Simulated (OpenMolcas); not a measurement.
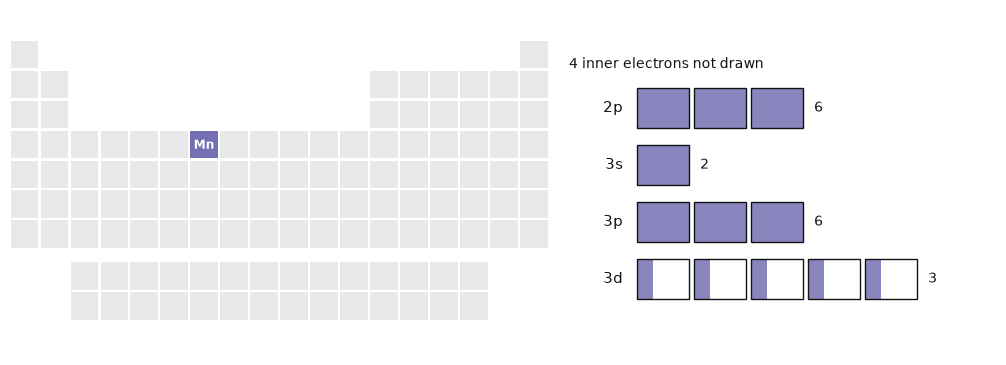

*Left, the place of manganese in the periodic table; right, the outer shells of the leading configuration of the lowest level: a box for each of the 2l + 1 orbitals, shaded by the share of the shell that is filled, with the electron count at the right.*

# Multiconfigurational calculation, with input and output: Mn⁴⁺

- system: Mn⁴⁺, among 4 point charges of −2 e at 1.88 Å, tetrahedron (Td), whose field is part of the energies.
- method: state-averaged SS-CASPT2, IPEA shift 0.25, imaginary shift 0.1 hartree, closed shells 3s 3p correlated, active space 3 electrons in the shell 3d, basis ANO-RCC-VTZP, DKH2 scalar Hamiltonian, spin-orbit coupling by RASSI with atomic mean-field integrals (OpenMolcas)

**Input file**
```
&GATEWAY
Coord
1

Mn 0.0 0.0 0.0
Basis=ANO-RCC-VTZP
Group=NoSym
NoMove
AngMom=0.0 0.0 0.0
AMFI
XField
4 Angstrom 0
1.085419 1.085419 1.085419 -2.000000
1.085419 -1.085419 -1.085419 -2.000000
-1.085419 1.085419 -1.085419 -2.000000
-1.085419 -1.085419 1.085419 -2.000000
&SEWARD
&RASSCF
FileOrb=start.orb
Symmetry=1
Spin=4
nActEl=3 0 0
Inactive=9
Ras2=5
CIRoot=10 10 1
SDav=10
CIMx=300
Iter=120 100
PrWF=0.3
OrbListing=Nothing
MaxOrb=0
>>> COPY $Project.JobIph JOB001
&RASSCF
FileOrb=start.orb
Symmetry=1
Spin=2
nActEl=3 0 0
Inactive=9
Ras2=5
CIRoot=40 40 1
SDav=40
CIMx=300
Iter=120 100
PrWF=0.3
OrbListing=Nothing
MaxOrb=0
>>> COPY $Project.JobIph JOB002
&RASSI
NrOfJobIphs=2 10 40
1 2 3 4 5 6 7 8 9 10
1 2 3 4 5 6 7 8 9 10 11 12 13 14 15 16 17 18 19 20 21 22 23 24 25 26 27
28 29 30 31 32 33 34 35 36 37 38 39 40
IphNames
JOB001
JOB002
EJob
SpinOrbit
DIPRint=1.0
SOCoupling=1000.0
Subsets=2
Property=9
'ANGMOM' 1 'ANGMOM' 2 'ANGMOM' 3 'MLTPL  1' 1 'MLTPL  1' 2 'MLTPL  1' 3
'AMFI' 1 'AMFI' 2 'AMFI' 3
SOProperty=3
'ANGMOM' 1 'ANGMOM' 2 'ANGMOM' 3
>>> COPY JOB001 $Project.JobIph
&CASPT2
Multistate=10 1 2 3 4 5 6 7 8 9 10
NoMult
Frozen=5
IPEA=0.25
Imaginary=0.1
MaxIter=60
WThr=0.0 0.3 0.05
PrWF=0.5
NoMix
>>> COPY JOB002 $Project.JobIph
&CASPT2
Multistate=40 1 2 3 4 5 6 7 8 9 10 11 12 13 14 15 16 17 18 19 20 21 22
23 24 25 26 27 28 29 30 31 32 33 34 35 36 37 38 39 40
NoMult
Frozen=5
IPEA=0.25
Imaginary=0.1
MaxIter=60
WThr=0.0 0.3 0.05
PrWF=0.5
NoMix
```

The file start.orb holds starting orbitals from an earlier step. A driver script formed the levels outside the program, from RASSI's spin-orbit matrix and the CASPT2 energies (for multi-state variants, the effective Hamiltonian), averaged over the components of each term or state. The log and the time are those of the CASPT2 step.

Hardware: 1 thread of Arm Neoverse V1, 24 GiB of memory available, shared host.

Command:
```bash
OMP_NUM_THREADS=1 MOLCAS_MEM=1689 MOLCAS_PROJECT=a pymolcas a.inp > a.log  # once for each step of the input, in one work folder
```

**The program's output (extracts)**
```
--- CASPT2 ---
Orbital specifications:
      -----------------------

      Symmetry species                           1
                                                 a
      Frozen orbitals                            5
      Inactive orbitals                          4
      Active orbitals                            5
      Secondary orbitals                        45
      Deleted orbitals                           0
      Number of basis functions                 59
Type of calculation                        SS-CASPT2
      Fock operator                              state-specific
      IPEA shift                                 0.25
      Real shift                                 0.00
      Imaginary shift                            0.10
      The input orbitals will be transformed to quasi-canonical
Reference energy:       -1162.5740932186
      E2 (Non-variational):      -0.3246904872
      Shift correction:          -0.0000552202
      E2 (Variational):          -0.3247457074
      Total energy:           -1162.8988389260
      Residual norm:              0.0000004303
      Reference weight:           0.96258
      Contributions to the CASPT2 correlation energy
      Active & Virtual Only:         -0.0190820687
      One Inactive Excited:          -0.1491923817
      Two Inactive Excited:          -0.1564160367
Reference energy:       -1162.5740932186
      E2 (Non-variational):      -0.3256957891
      Shift correction:          -0.0000561465
      E2 (Variational):          -0.3257519356
      Total energy:           -1162.8998451542
      Residual norm:              0.0000005510
      Reference weight:           0.96228
      Contributions to the CASPT2 correlation energy
      Active & Virtual Only:         -0.0192979893
      One Inactive Excited:          -0.1496412462
      Two Inactive Excited:          -0.1567565536
::    CASPT2 Root  1     Total energy:  -1162.89883893
::    CASPT2 Root  2     Total energy:  -1162.89984515
::    CASPT2 Root  3     Total energy:  -1162.89946628
::    CASPT2 Root  4     Total energy:  -1162.89466508
::    CASPT2 Root  5     Total energy:  -1162.89606406
::    CASPT2 Root  6     Total energy:  -1162.89629606
::    CASPT2 Root  7     Total energy:  -1162.88679044
::    CASPT2 Root  8     Total energy:  -1162.82153890
::    CASPT2 Root  9     Total energy:  -1162.82163502
::    CASPT2 Root 10     Total energy:  -1162.82165063
--- CASPT2 ---
Orbital specifications:
      -----------------------

      Symmetry species                           1
                                                 a
      Frozen orbitals                            5
      Inactive orbitals                          4
      Active orbitals                            5
      Secondary orbitals                        45
      Deleted orbitals                           0
      Number of basis functions                 59
Type of calculation                        SS-CASPT2
      Fock operator                              state-specific
      IPEA shift                                 0.25
      Real shift                                 0.00
      Imaginary shift                            0.10
      The input orbitals will be transformed to quasi-canonical
Reference energy:       -1162.4796758366
      E2 (Non-variational):      -0.3383005839
      Shift correction:          -0.0000649209
      E2 (Variational):          -0.3383655048
      Total energy:           -1162.8180413414
      Residual norm:              0.0000004090
      Reference weight:           0.95964
      Contributions to the CASPT2 correlation energy
      Active & Virtual Only:         -0.0252351676
      One Inactive Excited:          -0.1539736694
      Two Inactive Excited:          -0.1590917468
Reference energy:       -1162.4796758366
      E2 (Non-variational):      -0.3383194353
      Shift correction:          -0.0000649510
      E2 (Variational):          -0.3383843863
      Total energy:           -1162.8180602230
      Residual norm:              0.0000004092
      Reference weight:           0.95963
      Contributions to the CASPT2 correlation energy
      Active & Virtual Only:         -0.0252354795
      One Inactive Excited:          -0.1539907678
      Two Inactive Excited:          -0.1590931880
::    CASPT2 Root  1     Total energy:  -1162.81804134
::    CASPT2 Root  2     Total energy:  -1162.81806022
::    CASPT2 Root  3     Total energy:  -1162.81916099
::    CASPT2 Root  4     Total energy:  -1162.81923997
::    CASPT2 Root  5     Total energy:  -1162.81922769
::    CASPT2 Root  6     Total energy:  -1162.81738935
::    CASPT2 Root  7     Total energy:  -1162.81747120
::    CASPT2 Root  8     Total energy:  -1162.81731629
::    CASPT2 Root  9     Total energy:  -1162.81641033
::    CASPT2 Root 10     Total energy:  -1162.79328835
::    CASPT2 Root 11     Total energy:  -1162.79339351
::    CASPT2 Root 12     Total energy:  -1162.79322998
::    CASPT2 Root 13     Total energy:  -1162.78657678
::    CASPT2 Root 14     Total energy:  -1162.78661014
::    CASPT2 Root 15     Total energy:  -1162.78664858
::    CASPT2 Root 16     Total energy:  -1162.78584292
::    CASPT2 Root 17     Total energy:  -1162.78553339
::    CASPT2 Root 18     Total energy:  -1162.78620031
::    CASPT2 Root 19     Total energy:  -1162.78619167
::    CASPT2 Root 20     Total energy:  -1162.78613070
::    CASPT2 Root 21     Total energy:  -1162.78203641
::    CASPT2 Root 22     Total energy:  -1162.78201041
::    CASPT2 Root 23     Total energy:  -1162.78202877
::    CASPT2 Root 24     Total energy:  -1162.78657748
::    CASPT2 Root 25     Total energy:  -1162.78632126
::    CASPT2 Root 26     Total energy:  -1162.78452169
::    CASPT2 Root 27     Total energy:  -1162.78456295
::    CASPT2 Root 28     Total energy:  -1162.78457014
::    CASPT2 Root 29     Total energy:  -1162.71338891
::    CASPT2 Root 30     Total energy:  -1162.71354923
```

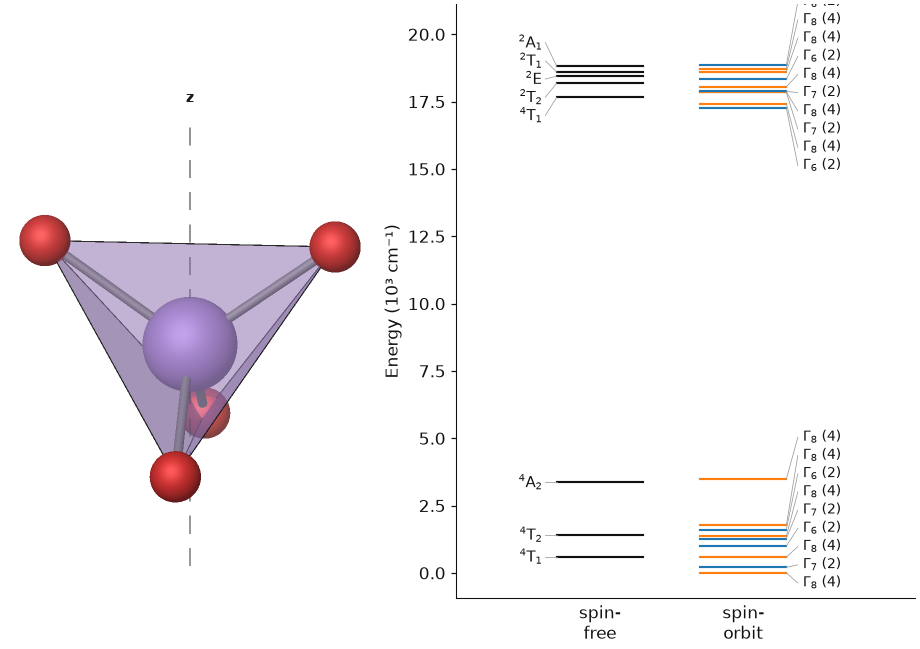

*Mn⁴⁺ (3d³) among 4 point charges of −2 e at 1.88 Å, arranged as: tetrahedron (Td), with its levels. Labels give the representation in O, Td, D4 or D3 as the site allows (double group for half-integer spin) where it could be assigned and, in brackets, the degeneracy; spin-free states, where drawn, share the zero of the spin-orbit levels.*

The ground level is Γ₈, 4-fold degenerate, 100 % from states of spin multiplicity 4. The next level lies at 205 cm⁻¹ (Γ₇). The lowest spin-free state is ⁴T₁, from the free-ion F term; of the same spin there follow at 814 cm⁻¹ (⁴T₂), 2,760 cm⁻¹ (⁴A₂) and 17,100 cm⁻¹ (⁴T₁) above it.

**Results in brief**

| quantity | value |
| --- | --- |
| outcome | converged; degenerate states are split by up to 358 cm⁻¹ |
| energy of the lowest spin-free term | −1162.89938 hartree |
| energy of the lowest spin-orbit level | −1162.90209 hartree |
| CASPT2 correlation energy | −0.3253 hartree |
| largest spread among components of a term | 358.0 cm⁻¹ |
| lowest reference weight | 0.954 |
| wall time | 12 s |

**Notes**

The components of ⁴T2, which symmetry makes degenerate, are split by 358 cm⁻¹ in CASPT2, and those of 3 more by over 50 cm⁻¹. This is an artefact; the levels of such states rest on averages and are uncertain by about as much. Limits: point charges lack covalency, field too small at true ligand charges.
